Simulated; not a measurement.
# Geometry relaxation of Ti6CO13 (part 1 of 3)

System: Ti6CO13 (slab, 20 atoms in the cell).
Method: DFT PBE+D3(BJ), scalar-relativistic, plane waves, PAW, no spin polarisation.

The structure derives from an entry of the Crystallography Open Database. The input holds or restrains some coordinates. Forces given for the steps count only the free coordinates.

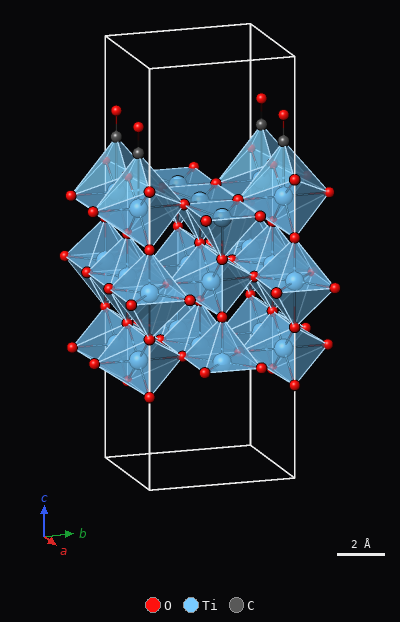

Figure 1. The input geometry (polyhedral view of the 2 × 1 repeat of the cell, with the vacuum cut short, seen slightly off an axis; polyhedra are completed across the faces of the cell). An atom can appear more than once, as a periodic image.

Input file
```yaml
crystal:
  lattice:
    - [2.9542647289, 0.0, 0.0]
    - [0.0, 6.5169289218, 0.0]
    - [0.0, 0.0, 29.2166474767]
  atoms:
    - { symbol: O, position: [0.0, 0.0, 0.2909300257] }
    - { symbol: Ti, position: [0.0, 0.5, 0.334564713] }
    - { symbol: Ti, position: [0.5, 0.0, 0.334564713] }
    - { symbol: O, position: [0.5, 0.3043772929, 0.334564713] }
    - { symbol: O, position: [0.5, 0.6956227071, 0.334564713] }
    - { symbol: O, position: [0.0, 0.0, 0.3781994003] }
    - { symbol: O, position: [0.0, 0.5, 0.4024576903] }
    - { symbol: Ti, position: [0.0, 0.0, 0.4477062316] }
    - { symbol: Ti, position: [0.5, 0.5, 0.444421162] }
    - { symbol: O, position: [0.5, 0.7978692211, 0.4458256081] }
    - { symbol: O, position: [0.5, 0.2021307789, 0.4458256081] }
    - { symbol: O, position: [0.0, 0.5, 0.489906596] }
    - { symbol: O, position: [0.0, 0.0, 0.5126323884] }
    - { symbol: Ti, position: [0.0, 0.5, 0.5523581576] }
    - { symbol: Ti, position: [0.5, 0.0, 0.5631339484] }
    - { symbol: O, position: [0.5, 0.3134592334, 0.5632168095] }
    - { symbol: O, position: [0.5, 0.6865407666, 0.5632168095] }
    - { symbol: O, position: [0.0, 0.0, 0.600163453] }
    - { symbol: C, position: [0.5, 0.0, 0.6460277158] }
    - { symbol: O, position: [0.5, 0.0, 0.685388837] }
basis:
  ecutwfc: 420
kpoints:
  mp_grid: { grid: [9, 4, 1] }
hamiltonian:
  xc: pbe
  dispersion: d3bj
scf:
  occupations: { method: gaussian, width: 0.05 }
output:
  forces: true
  eigenvalues: true
  write_density: true
  write_potential: true
  elf: true
  volumetric_format: npy
relax:
  adjacent_minimum: "off"
  f_tol: 0.03
  max_steps: 70
  constraints: [{ sites: [0, 1, 2, 3, 4, 5, 6] }]
efield:
  axis: 3
  dipole_correction: true
```

Run on 4 threads of Arm Neoverse V1, 24 GiB of memory available, shared host.

Launch command:
```bash
dft run input.yaml --threads 4 --pin off --max-ram 10240MiB --backend cpu --events-out ev --progress --plain --runs-dir out
```

The program's output
```
Engine: dft, aarch64-unknown-linux-gnu
Pseudopotentials: kind: paw
Pseudopotential: O, paw, valence charge 6, recommended cutoff 420 eV (normal), O.paw
Pseudopotential: Ti, paw, valence charge 12, recommended cutoff 420 eV (normal), Ti.paw
Pseudopotential: C, paw, valence charge 4, recommended cutoff 420 eV (normal), C.paw
Functional definition: PBE
  parameter kappa = 0.804
  parameter beta = 0.06672455060314922
  exchange = pbe_x(kappa = kappa, mu = beta*pi^2/3)
  correlation = pbe_c(beta = beta)
Crystal: 20 atoms, lattice volume = 562.500 Å³
Basis set: ecut = 420 eV, 10873 PW (Γ), exchange–correlation on 40×90×400 points (8 copies of the dense FFT grid, shifted against one another)
Bands: 97, of which v1, the nominal top of the filled ones, is band 77 counted from 1 (76 counted from 0)
Symmetry: 4 space group operations
Space group: Pmm2 (ITA 25), of the structure as read, at distance tolerance 8.3e-5 Å
k-points: 15 of 36
Non-local potential: O, projectors of the file, l = 0: 2, l = 1: 2, l = 2: 1
Non-local potential: Ti, projectors of the file, l = 0: 3, l = 1: 2, l = 2: 3, l = 3: 1
Non-local potential: C, projectors of the file, l = 0: 2, l = 1: 2, l = 2: 1
PAW form: soft (Blöchl's): semilocal exchange-correlation on the pseudo side does not see the compensation charge
PAW one-centre angular grid: O, 110 points (default); XC on 64 Gauss nodes
PAW one-centre angular grid: Ti, 590 points (default); XC on 64 Gauss nodes
PAW one-centre angular grid: C, 110 points (default); XC on 64 Gauss nodes
Initial density: superposition of atomic densities (neutral atoms: chi_scale 0, normalization atom), corrected by the library's trained network
Initial wavefunctions: pseudopotential atomic-orbital guess
Functional: x = pbe(κ = 0.804, μ = 0.2195149727645171), c = pbe(β = 0.06672455060314922)
SCF iter   1: F=—  HF=-22647.970356 eV  |F-HF|=—  |Δ(HF+E_count)|=         —  Δρ=1.11e-2  dr2=2.68e0  ethr=1.77e-3  p=0.169 e·Å  D=5.43e-2 V/Å  ΔV_dip=-1.59 eV  dr2_dipole=3.05e-1  V_vac-E_F(+/−)=4.84/6.43 eV  ⟨swp⟩=6.7  Hψ=6341  notcnv=0  defer=8
efield: sawtooth ramp at fractional position 0.9382 (placed from the atoms, in the widest stretch of the axis that holds none; the zero of the levels goes with the place), width 0.1000; the density the first Hamiltonian is built on has a dipole p = 0.169 e·Å; the dipole correction subtracts the counter field D = 5.43e-2 V/Å, which shifts the + side's vacuum level by -1.59 eV against the − side's; the planar-averaged density in the ramp window peaks in size at 1.3e-5 e/Å³
preconditioner: auto → Resta (q_TF=auto, 2.198 Å⁻¹)  ε∞=3.7  [insulator: Δε(μ)=1.145 eV  Ē_g=9.732 eV  σ=0.050 eV  W_gap=1.00  n_scr=86 (ndim 8)  ℏωp=16.1 eV  f_vac=0.602  D(μ)=0.00/eV (n_scr^D=0)  ε∞_Penn≈3.7  vacuum switching on, ρ_ref=6.9e-3 e/Å³]
SCF iter   2: F=—  HF=-22647.810876 eV  |F-HF|=—  |Δ(HF+E_count)|=   1.59e-1  Δρ=2.82e-2  dr2=2.46e1  ethr=1.74e-3  p=-0.053 e·Å  D=-1.69e-2 V/Å  ΔV_dip=0.49 eV  dr2_dipole=7.58e0  V_vac-E_F(+/−)=6.23/5.74 eV  ⟨swp⟩=2.5  Hψ=2235  notcnv=0  defer=192  recentre
preconditioner: auto → LDOS  [metal: Δε(μ)=0.026 eV  Ē_g=9.497 eV  σ=0.050 eV  W_gap=0.29  n_scr=86 (ndim 8)  ℏωp=16.1 eV  f_vac=0.603  D(μ)=10.79/eV (n_scr^D=46)  β→1.0]
SCF iter   3: F=—  HF=-22647.786420 eV  |F-HF|=—  |Δ(HF+E_count)|=   2.45e-2  Δρ=8.24e-3  dr2=1.62e0  ethr=1.74e-3  p=0.149 e·Å  D=4.78e-2 V/Å  ΔV_dip=-1.40 eV  dr2_dipole=2.52e-1  V_vac-E_F(+/−)=5.03/6.42 eV  ⟨swp⟩=2.0  Hψ=2215  notcnv=0  defer=51
SCF iter   4: F=—  HF=-22647.641052 eV  |F-HF|=—  |Δ(HF+E_count)|=   1.45e-1  Δρ=6.32e-3  dr2=9.24e-1  ethr=1.05e-3  p=0.106 e·Å  D=3.39e-2 V/Å  ΔV_dip=-0.99 eV  dr2_dipole=1.73e-1  V_vac-E_F(+/−)=5.45/6.44 eV  ⟨swp⟩=2.0  Hψ=1771  notcnv=0  defer=167
SCF iter   5: F=—  HF=-22647.513821 eV  |F-HF|=—  |Δ(HF+E_count)|=   1.27e-1  Δρ=3.51e-3  dr2=3.16e-1  ethr=6.00e-4  p=0.056 e·Å  D=1.82e-2 V/Å  ΔV_dip=-0.53 eV  dr2_dipole=9.34e-2  V_vac-E_F(+/−)=5.80/6.33 eV  ⟨swp⟩=2.7  Hψ=2503  notcnv=0  defer=187
SCF iter   6: F=—  HF=-22647.490874 eV  |F-HF|=—  |Δ(HF+E_count)|=   2.29e-2  Δρ=2.38e-3  dr2=1.82e-1  ethr=2.05e-4  p=0.034 e·Å  D=1.11e-2 V/Å  ΔV_dip=-0.32 eV  dr2_dipole=5.78e-2  V_vac-E_F(+/−)=5.91/6.24 eV  ⟨swp⟩=1.7  Hψ=1624  notcnv=0  defer=187
SCF iter   7: F=—  HF=-22647.479937 eV  |F-HF|=—  |Δ(HF+E_count)|=   1.09e-2  Δρ=1.77e-3  dr2=1.25e-1  ethr=1.18e-4  p=0.021 e·Å  D=6.63e-3 V/Å  ΔV_dip=-0.19 eV  dr2_dipole=4.07e-2  V_vac-E_F(+/−)=5.97/6.17 eV  ⟨swp⟩=1.7  Hψ=1447  notcnv=0  defer=188
SCF iter   8: F=—  HF=-22647.471789 eV  |F-HF|=—  |Δ(HF+E_count)|=   8.15e-3  Δρ=1.33e-3  dr2=6.86e-2  ethr=8.12e-5  p=0.008 e·Å  D=2.48e-3 V/Å  ΔV_dip=-0.07 eV  dr2_dipole=2.24e-2  V_vac-E_F(+/−)=6.02/6.09 eV  ⟨swp⟩=1.6  Hψ=1281  notcnv=0  defer=188
SCF iter   9: F=—  HF=-22647.471703 eV  |F-HF|=—  |Δ(HF+E_count)|=   8.57e-5  Δρ=2.73e-3  dr2=1.95e-1  ethr=4.45e-5  p=-0.009 e·Å  D=-2.92e-3 V/Å  ΔV_dip=0.09 eV  dr2_dipole=5.16e-2  V_vac-E_F(+/−)=6.08/6.00 eV  ⟨swp⟩=1.5  Hψ=1717  notcnv=0  defer=187  recentre
SCF iter  10: F=—  HF=-22647.470561 eV  |F-HF|=—  |Δ(HF+E_count)|=   1.14e-3  Δρ=1.16e-3  dr2=4.86e-2  ethr=4.45e-5  p=0.006 e·Å  D=1.98e-3 V/Å  ΔV_dip=-0.06 eV  dr2_dipole=1.58e-2  V_vac-E_F(+/−)=6.02/6.07 eV  ⟨swp⟩=1.9  Hψ=1605  notcnv=0  defer=183
SCF iter  11: F=—  HF=-22647.469027 eV  |F-HF|=—  |Δ(HF+E_count)|=   1.53e-3  Δρ=7.59e-4  dr2=1.92e-2  ethr=3.15e-5  p=0.001 e·Å  D=4.23e-4 V/Å  ΔV_dip=-0.01 eV  dr2_dipole=5.77e-3  V_vac-E_F(+/−)=6.03/6.04 eV  ⟨swp⟩=1.1  Hψ=1268  notcnv=0  defer=183
SCF iter  12: F=—  HF=-22647.467410 eV  |F-HF|=—  |Δ(HF+E_count)|=   1.62e-3  Δρ=2.20e-4  dr2=3.77e-4  ethr=1.25e-5  p=-0.002 e·Å  D=-6.44e-4 V/Å  ΔV_dip=0.02 eV  dr2_dipole=5.57e-8  V_vac-E_F(+/−)=6.05/6.03 eV  ⟨swp⟩=1.3  Hψ=1442  notcnv=0  defer=183
SCF iter  13: F=—  HF=-22647.467567 eV  |F-HF|=—  |Δ(HF+E_count)|=   1.57e-4  Δρ=4.64e-4  dr2=7.05e-3  ethr=2.45e-7  p=-0.001 e·Å  D=-2.40e-4 V/Å  ΔV_dip=0.01 eV  dr2_dipole=2.04e-3  V_vac-E_F(+/−)=6.04/6.03 eV  ⟨swp⟩=2.5  Hψ=2088  notcnv=0  defer=183
SCF iter  14: F=—  HF=-22647.467367 eV  |F-HF|=—  |Δ(HF+E_count)|=   2.01e-4  Δρ=9.06e-5  dr2=4.43e-5  ethr=2.45e-7  p=-0.003 e·Å  D=-9.20e-4 V/Å  ΔV_dip=0.03 eV  dr2_dipole=3.80e-6  V_vac-E_F(+/−)=6.05/6.03 eV  ⟨swp⟩=2.0  Hψ=1770  notcnv=0  defer=182
SCF iter  15: F=—  HF=-22647.467387 eV  |F-HF|=—  |Δ(HF+E_count)|=   2.05e-5  Δρ=1.72e-4  dr2=7.29e-4  ethr=1.46e-8  p=-0.004 e·Å  D=-1.24e-3 V/Å  ΔV_dip=0.04 eV  dr2_dipole=2.04e-4  V_vac-E_F(+/−)=6.06/6.02 eV  ⟨swp⟩=23.2  Hψ=15601  notcnv=0  recentre
SCF iter  16: F=—  HF=-22647.467385 eV  |F-HF|=—  |Δ(HF+E_count)|=   2.19e-6  Δρ=7.82e-5  dr2=1.86e-4  ethr=2.88e-8  p=-0.003 e·Å  D=-1.00e-3 V/Å  ΔV_dip=0.03 eV  dr2_dipole=5.48e-5  V_vac-E_F(+/−)=6.06/6.03 eV  ⟨swp⟩=2.0  Hψ=1766  notcnv=0
SCF iter  17: F=-22647.467384 eV  HF=-22647.467385 eV  |F-HF|=1.26e-6  |Δ(HF+E_count)|=   1.82e-7  Δρ=2.55e-5  dr2=7.44e-6  ethr=1.46e-8  p=-0.003 e·Å  D=-1.12e-3 V/Å  ΔV_dip=0.03 eV  dr2_dipole=8.08e-7  V_vac-E_F(+/−)=6.06/6.02 eV  ⟨swp⟩=11.8  Hψ=11513  notcnv=0
SCF 1 converged in 17 iterations: F = -22647.467384 eV  dr2 = 7.44e-6
  greatest PAW one-centre occupation: 0.999 electrons in one spin orbital (limit 2), on the Ti atom at site 8 (counted from 0), in its partial waves of l = 0
relax step   1: F+E_penalty+E_count = -22647.46738365 eV  Δ(F+E_penalty+E_count) = +0.000e0 eV  max|allowed force component| = 3.618e0 eV/Å  Δτ_max = 0.0000 Å  (17 SCF iters, dr2 threshold 2.25e-5 eV, accepted)
Initial density: handed on by an earlier stage of this run
Initial wavefunctions: those handed on with the density
iter 1 solved again at ethr=2.94e-4 eV; its pass at ethr=3.10e-3 eV (dr2=4.53e-1 eV) is discarded
SCF iter   1: F=—  HF=-22648.344013 eV  |F-HF|=—  |Δ(HF+E_count)|=         —  Δρ=1.52e-2  dr2=4.59e-1  ethr=2.94e-4  p=-0.003 e·Å  D=-1.12e-3 V/Å  ΔV_dip=0.03 eV  dr2_dipole=5.14e-2  V_vac-E_F(+/−)=6.45/6.42 eV  ⟨swp⟩=2.0  Hψ=5452  notcnv=0  defer=136
efield: sawtooth ramp at fractional position 0.9382 (handed on by an earlier solve), width 0.1000; the density the first Hamiltonian is built on has a dipole p = -0.003 e·Å; the dipole correction subtracts the counter field D = -1.12e-3 V/Å, which shifts the + side's vacuum level by +0.03 eV against the − side's; the planar-averaged density in the ramp window peaks in size at 9.6e-7 e/Å³
preconditioner: auto → Resta (q_TF=auto, 2.198 Å⁻¹)  ε∞=3.8  [insulator: Δε(μ)=0.813 eV  Ē_g=9.583 eV  σ=0.050 eV  W_gap=1.00  n_scr=86 (ndim 8)  ℏωp=16.1 eV  f_vac=0.600  D(μ)=0.00/eV (n_scr^D=0)  ε∞_Penn≈3.8  vacuum switching on, ρ_ref=6.7e-3 e/Å³]
SCF iter   2: F=—  HF=-22648.293087 eV  |F-HF|=—  |Δ(HF+E_count)|=   5.09e-2  Δρ=8.06e-3  dr2=1.06e-1  ethr=2.94e-4  p=-0.089 e·Å  D=-2.87e-2 V/Å  ΔV_dip=0.84 eV  dr2_dipole=1.80e-3  V_vac-E_F(+/−)=6.91/6.07 eV  ⟨swp⟩=3.0  Hψ=2655  notcnv=0  defer=158
SCF iter   3: F=—  HF=-22648.288682 eV  |F-HF|=—  |Δ(HF+E_count)|=   4.40e-3  Δρ=3.95e-3  dr2=5.15e-2  ethr=6.86e-5  p=-0.062 e·Å  D=-2.01e-2 V/Å  ΔV_dip=0.59 eV  dr2_dipole=3.13e-3  V_vac-E_F(+/−)=6.71/6.13 eV  ⟨swp⟩=2.0  Hψ=2574  notcnv=0  defer=179
SCF iter   4: F=—  HF=-22648.285716 eV  |F-HF|=—  |Δ(HF+E_count)|=   2.97e-3  Δρ=2.05e-3  dr2=2.63e-2  ethr=3.34e-5  p=-0.075 e·Å  D=-2.42e-2 V/Å  ΔV_dip=0.71 eV  dr2_dipole=1.57e-4  V_vac-E_F(+/−)=6.77/6.07 eV  ⟨swp⟩=2.4  Hψ=2189  notcnv=0  defer=179
SCF iter   5: F=—  HF=-22648.282103 eV  |F-HF|=—  |Δ(HF+E_count)|=   3.61e-3  Δρ=3.75e-4  dr2=5.79e-4  ethr=1.71e-5  p=-0.076 e·Å  D=-2.45e-2 V/Å  ΔV_dip=0.72 eV  dr2_dipole=2.34e-8  V_vac-E_F(+/−)=6.79/6.07 eV  ⟨swp⟩=2.6  Hψ=2081  notcnv=0  defer=176
SCF iter   6: F=—  HF=-22648.282082 eV  |F-HF|=—  |Δ(HF+E_count)|=   2.08e-5  Δρ=1.89e-4  dr2=1.14e-4  ethr=3.76e-7  p=-0.076 e·Å  D=-2.43e-2 V/Å  ΔV_dip=0.71 eV  dr2_dipole=7.49e-7  V_vac-E_F(+/−)=6.78/6.07 eV  ⟨swp⟩=2.8  Hψ=2168  notcnv=0  defer=175
SCF iter   7: F=—  HF=-22648.282119 eV  |F-HF|=—  |Δ(HF+E_count)|=   3.74e-5  Δρ=1.22e-4  dr2=8.69e-5  ethr=6.49e-8  p=-0.075 e·Å  D=-2.42e-2 V/Å  ΔV_dip=0.71 eV  dr2_dipole=6.85e-7  V_vac-E_F(+/−)=6.78/6.07 eV  ⟨swp⟩=20.4  Hψ=14873  notcnv=0
SCF iter   8: F=-22648.282111 eV  HF=-22648.282113 eV  |F-HF|=2.85e-6  |Δ(HF+E_count)|=   5.91e-6  Δρ=3.28e-5  dr2=7.14e-6  ethr=5.64e-8  p=-0.075 e·Å  D=-2.42e-2 V/Å  ΔV_dip=0.71 eV  dr2_dipole=3.04e-7  V_vac-E_F(+/−)=6.77/6.07 eV  ⟨swp⟩=15.0  Hψ=14587  notcnv=0
SCF 2 converged in 8 iterations: F = -22648.282111 eV  dr2 = 7.14e-6
relax step   2: F+E_penalty+E_count = -22648.28211052 eV  Δ(F+E_penalty+E_count) = -8.147e-1 eV  max|allowed force component| = 3.402e0 eV/Å  Δτ_max = 0.1966 Å  (8 SCF iters, dr2 threshold 1.00e-4 eV, accepted)
[... from here on the SCF iterations and repeated set-up lines of each step are left out, up to the last step ...]
SCF 3 converged in 8 iterations: F = -22647.955203 eV  dr2 = 1.78e-5
relax step   3: F+E_penalty+E_count = -22647.95520318 eV  Δ(F+E_penalty+E_count) = +3.269e-1 eV  max|allowed force component| = 1.924e1 eV/Å  Δτ_max = 0.1944 Å  (8 SCF iters, dr2 threshold 1.00e-4 eV, rejected (line search))
SCF 4 converged in 11 iterations: F = -22648.668220 eV  dr2 = 8.05e-8
relax step   4: F+E_penalty+E_count = -22648.66822001 eV  Δ(F+E_penalty+E_count) = -3.861e-1 eV  max|allowed force component| = 1.769e0 eV/Å  Δτ_max = 0.0946 Å  (11 SCF iters, accepted)
SCF 5 converged in 6 iterations: F = -22648.915677 eV  dr2 = 4.53e-5
relax step   5: F+E_penalty+E_count = -22648.91567696 eV  Δ(F+E_penalty+E_count) = -2.475e-1 eV  max|allowed force component| = 1.073e0 eV/Å  Δτ_max = 0.0974 Å  (6 SCF iters, dr2 threshold 1.00e-4 eV, accepted)
SCF 6 converged in 7 iterations: F = -22649.128879 eV  dr2 = 1.98e-5
relax step   6: F+E_penalty+E_count = -22649.12887893 eV  Δ(F+E_penalty+E_count) = -2.132e-1 eV  max|allowed force component| = 5.951e-1 eV/Å  Δτ_max = 0.1461 Å  (7 SCF iters, dr2 threshold 1.00e-4 eV, accepted)
SCF 7 converged in 8 iterations: F = -22649.307856 eV  dr2 = 6.25e-6
relax step   7: F+E_penalty+E_count = -22649.30785643 eV  Δ(F+E_penalty+E_count) = -1.790e-1 eV  max|allowed force component| = 3.870e-1 eV/Å  Δτ_max = 0.2000 Å  (8 SCF iters, dr2 threshold 1.00e-4 eV, accepted)
SCF 8 converged in 8 iterations: F = -22649.419059 eV  dr2 = 5.98e-6
relax step   8: F+E_penalty+E_count = -22649.41905856 eV  Δ(F+E_penalty+E_count) = -1.112e-1 eV  max|allowed force component| = 2.796e-1 eV/Å  Δτ_max = 0.2000 Å  (8 SCF iters, dr2 threshold 4.60e-5 eV, accepted)
SCF 9 converged in 8 iterations: F = -22649.491062 eV  dr2 = 4.40e-6
relax step   9: F+E_penalty+E_count = -22649.49106247 eV  Δ(F+E_penalty+E_count) = -7.200e-2 eV  max|allowed force component| = 2.454e-1 eV/Å  Δτ_max = 0.2000 Å  (8 SCF iters, dr2 threshold 3.31e-5 eV, accepted)
SCF 10 converged in 8 iterations: F = -22649.528538 eV  dr2 = 5.88e-6
relax step  10: F+E_penalty+E_count = -22649.52853777 eV  Δ(F+E_penalty+E_count) = -3.748e-2 eV  max|allowed force component| = 2.169e-1 eV/Å  Δτ_max = 0.1946 Å  (8 SCF iters, dr2 threshold 3.14e-5 eV, accepted)
SCF 11 converged in 8 iterations: F = -22649.545773 eV  dr2 = 2.74e-6
relax step  11: F+E_penalty+E_count = -22649.54577264 eV  Δ(F+E_penalty+E_count) = -1.723e-2 eV  max|allowed force component| = 1.600e-1 eV/Å  Δτ_max = 0.1948 Å  (8 SCF iters, dr2 threshold 3.62e-5 eV, accepted)
SCF 12 converged in 8 iterations: F = -22649.548926 eV  dr2 = 2.08e-6
relax step  12: F+E_penalty+E_count = -22649.54892577 eV  Δ(F+E_penalty+E_count) = -3.153e-3 eV  max|allowed force component| = 1.579e-1 eV/Å  Δτ_max = 0.2000 Å  (8 SCF iters, dr2 threshold 1.39e-5 eV, accepted)
SCF 13 converged in 8 iterations: F = -22649.547837 eV  dr2 = 1.69e-6
relax step  13: F+E_penalty+E_count = -22649.54783733 eV  Δ(F+E_penalty+E_count) = +1.088e-3 eV  max|allowed force component| = 4.324e-1 eV/Å  Δτ_max = 0.1019 Å  (8 SCF iters, dr2 threshold 1.36e-5 eV, rejected (line search))
SCF 14 converged in 10 iterations: F = -22649.551586 eV  dr2 = 5.29e-8
relax step  14: F+E_penalty+E_count = -22649.55158613 eV  Δ(F+E_penalty+E_count) = -2.660e-3 eV  max|allowed force component| = 3.301e-2 eV/Å  Δτ_max = 0.0500 Å  (10 SCF iters, accepted)
SCF iter   1: F=—  HF=-22649.552634 eV  |F-HF|=—  |Δ(HF+E_count)|=         —  Δρ=1.09e-4  dr2=8.07e-5  ethr=4.47e-7  p=0.030 e·Å  D=9.73e-3 V/Å  ΔV_dip=-0.28 eV  dr2_dipole=2.38e-6  V_vac-E_F(+/−)=6.20/6.48 eV  ⟨swp⟩=2.0  Hψ=2744  notcnv=0
efield: sawtooth ramp at fractional position 0.9382 (handed on by an earlier solve), width 0.1000; the density the first Hamiltonian is built on has a dipole p = 0.030 e·Å; the dipole correction subtracts the counter field D = 9.73e-3 V/Å, which shifts the + side's vacuum level by -0.28 eV against the − side's; the planar-averaged density in the ramp window peaks in size at 1.2e-6 e/Å³
preconditioner: auto → Resta (q_TF=auto, 2.198 Å⁻¹)  ε∞=3.8  [insulator: Δε(μ)=0.967 eV  Ē_g=9.579 eV  σ=0.050 eV  W_gap=1.00  n_scr=86 (ndim 8)  ℏωp=16.1 eV  f_vac=0.586  D(μ)=0.00/eV (n_scr^D=0)  ε∞_Penn≈3.8  vacuum switching on, ρ_ref=6.7e-3 e/Å³]
SCF iter   2: F=—  HF=-22649.551625 eV  |F-HF|=—  |Δ(HF+E_count)|=   1.01e-3  Δρ=5.95e-5  dr2=1.72e-5  ethr=5.24e-8  p=0.030 e·Å  D=9.56e-3 V/Å  ΔV_dip=-0.28 eV  dr2_dipole=2.24e-10  V_vac-E_F(+/−)=6.20/6.48 eV  ⟨swp⟩=2.0  Hψ=2631  notcnv=0
SCF iter   3: F=—  HF=-22649.551623 eV  |F-HF|=—  |Δ(HF+E_count)|=   1.71e-6  Δρ=4.18e-5  dr2=9.37e-6  ethr=1.11e-8  p=0.030 e·Å  D=9.56e-3 V/Å  ΔV_dip=-0.28 eV  dr2_dipole=1.48e-8  V_vac-E_F(+/−)=6.20/6.48 eV  ⟨swp⟩=2.0  Hψ=2170  notcnv=0
SCF iter   4: F=—  HF=-22649.551622 eV  |F-HF|=—  |Δ(HF+E_count)|=   1.09e-6  Δρ=1.53e-5  dr2=1.28e-6  ethr=6.08e-9  p=0.030 e·Å  D=9.55e-3 V/Å  ΔV_dip=-0.28 eV  dr2_dipole=2.99e-8  V_vac-E_F(+/−)=6.20/6.48 eV  ⟨swp⟩=2.0  Hψ=1886  notcnv=0
SCF iter   5: F=—  HF=-22649.551622 eV  |F-HF|=—  |Δ(HF+E_count)|=   7.81e-8  Δρ=6.02e-6  dr2=1.81e-7  ethr=8.33e-10  p=0.030 e·Å  D=9.53e-3 V/Å  ΔV_dip=-0.28 eV  dr2_dipole=9.78e-11  V_vac-E_F(+/−)=6.21/6.48 eV  ⟨swp⟩=2.0  Hψ=1884  notcnv=0
SCF iter   6: F=-22649.551622 eV  HF=-22649.551622 eV  |F-HF|=5.58e-8  |Δ(HF+E_count)|=   7.02e-9  Δρ=3.69e-6  dr2=8.15e-8  ethr=6.49e-11  p=0.030 e·Å  D=9.52e-3 V/Å  ΔV_dip=-0.28 eV  dr2_dipole=9.53e-10  V_vac-E_F(+/−)=6.21/6.48 eV  ⟨swp⟩=14.3  Hψ=10779  notcnv=0
SCF 15 converged in 6 iterations: F = -22649.551622 eV  dr2 = 8.15e-8
relax step  15: F+E_penalty+E_count = -22649.55162180 eV  Δ(F+E_penalty+E_count) = -3.566e-5 eV  max|allowed force component| = 1.612e-2 eV/Å  Δτ_max = 0.0022 Å  (6 SCF iters, accepted)
```
